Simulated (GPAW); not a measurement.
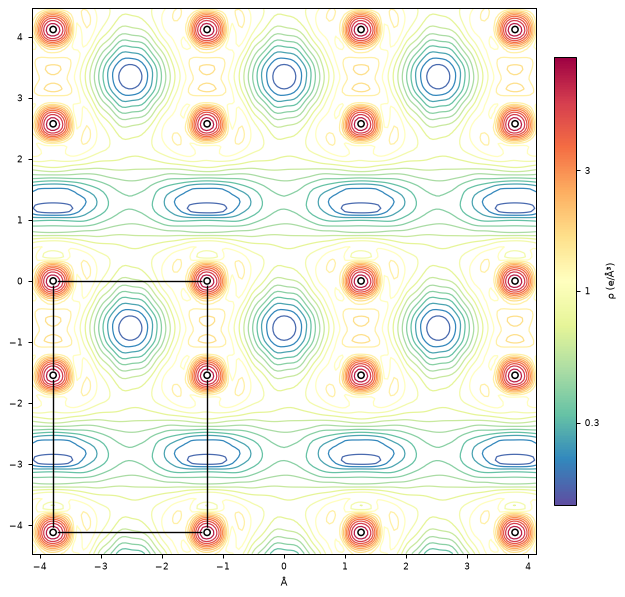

C. Valence pseudo-density on the (010) plane of the conventional cell. Circles mark the nuclei in the plane (C).

Space group P6₃/mmc.

Method: GPAW 26.7.0, Kohn-Sham DFT of a periodic cell, vdW-DF-cx, JTH PAW 2.0.

Input file:

```
from ase import Atoms
from ase.dft.bandgap import bandgap
from ase.io import write
from ase.units import Bohr
from gpaw import GPAW, PW, setup_paths
from gpaw.elf import elf_from_dft_calculation

setup_paths.insert(0, '.')

atoms = Atoms(['C', 'C', 'C', 'C'],
              cell=[[2.5221, 0.0, 0.0],
                    [-1.26105, 2.1842026709, 0.0],
                    [0.0, 0.0, 4.1186]],
              scaled_positions=[[0.6666666667, 0.3333333333, 0.9375],
                                [0.3333333333, 0.6666666667, 0.4375],
                                [0.6666666667, 0.3333333333, 0.5625],
                                [0.3333333333, 0.6666666667, 0.0625]],
              pbc=True)

calc = GPAW(mode=PW(800),
            xc={'name': 'vdW-DF-cx', 'backend': 'libvdwxc'},
            kpts={'size': (12, 12, 7), 'gamma': True},
            occupations={'name': 'fermi-dirac', 'width': 0.05},
            setups={'C': 'jth'},
            nbands=-10,
            convergence={'density': 1e-05, 'energy': 1e-05},
            maxiter=150,
            txt='gpaw.txt')
atoms.calc = calc
energy = atoms.get_potential_energy()
forces = atoms.get_forces()
calc.write('gs.gpw')
write('result.traj', atoms)
print(f'Energy: {energy:.6f} eV')
print('Forces (eV/A):')
print(forces.round(4))
print('Fermi level:', round(calc.get_fermi_level(), 4), 'eV')
print(f'Gap: {bandgap(calc)[0]:.4f} eV, direct: {bandgap(calc, direct=True)[0]:.4f} eV')

# fields on the real-space grid
write('density.cube', atoms, data=calc.get_pseudo_density() * Bohr**3)
write('potential.cube', atoms, data=calc.get_electrostatic_potential())
write('elf.cube', atoms, data=elf_from_dft_calculation(calc).data)
```

Run with:

```sh
OMP_NUM_THREADS=1 python run.py
```

Below, planes, directions and counts refer to the conventional cell (a = 2.52 Å, b = 2.52 Å, c = 4.12 Å, α = 90.00°, β = 90.00°, γ = 120.00°).

Q: Read the bonding off the picture.

A:
- Atoms in the plane: C.
- Atoms just off the plane (C, 0.7 Å away) can leave unmarked features too.
- C–C (1.54 Å): ρ is about 1.6 e/Å³ halfway.
- Between the atoms the lowest density in this plane is 0.14 e/Å³.

Q: Metal or insulator at this level of theory?

A: It is gapped, with a Kohn–Sham gap of 3.3 eV on the k-point mesh (the band edges may lie off the mesh, which would make the gap smaller).

The GPAW run behind this (4 atoms in its input) took 68 s (wall time) on one thread of Arm Neoverse N1. The host was shared with other jobs.
